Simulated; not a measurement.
# Tl(100) seen layer by layer

A slab of Tl (space group P6₃/mmc) with (100) faces, 10 atomic planes thick (a = 3.456 Å and b = 5.525 Å in the plane). Dots are coloured by the share of each state in the outer layers of the two faces and the vacuum beyond; lines join the levels by number. Calculated with the PBEsol functional (a plane-wave cutoff of 420 eV and 12 × 8 × 1 k-points). Zero is the Fermi level.

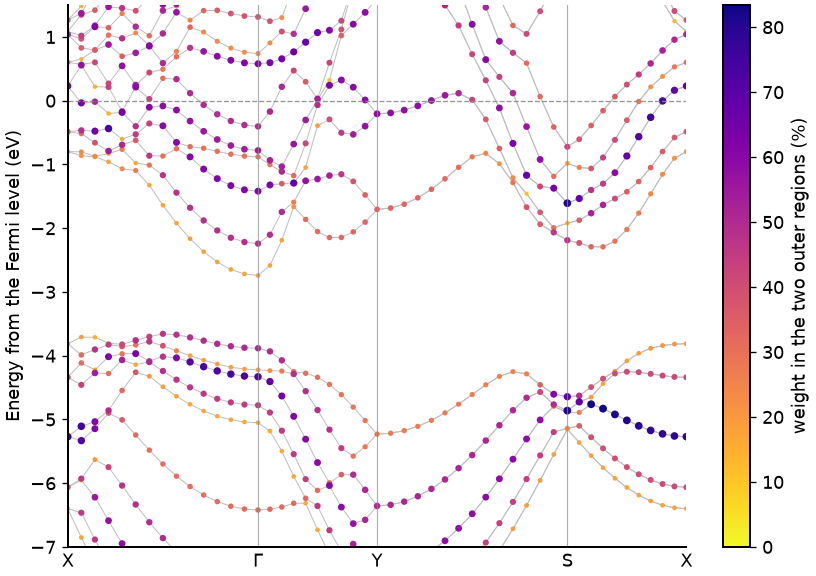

The most surface-bound level at the labelled points is the one at −4.86 eV at S, with 81 % of its weight in the two outer regions.

| point | energy (eV) | weight in the two outer regions (%) | weight in the middle region (%) |
| --- | --- | --- | --- |
| S | −4.86 | 81 | 2 |
| S | −1.61 | 80 | 5 |

A surface state looks like this in a slab calculation. For comparison, half of all levels shown have more than 41 % of their weight in the outer regions and more than 23 % in the middle one. In a film of 10 planes other surface states can reach the middle too and so miss this list.

Spin–orbit coupling is left out. It splits the 6p states of Tl by over 1 eV, so the real states there look different.

Run time: 37 s on 4 threads of Intel Xeon Platinum 8488C (Sapphire Rapids), shared host (SCF, states at listed k-points, fields at the nuclei and DOS, PBEsol, Tl, 10 atoms, k-mesh 12×8×1, cutoff 420 eV).
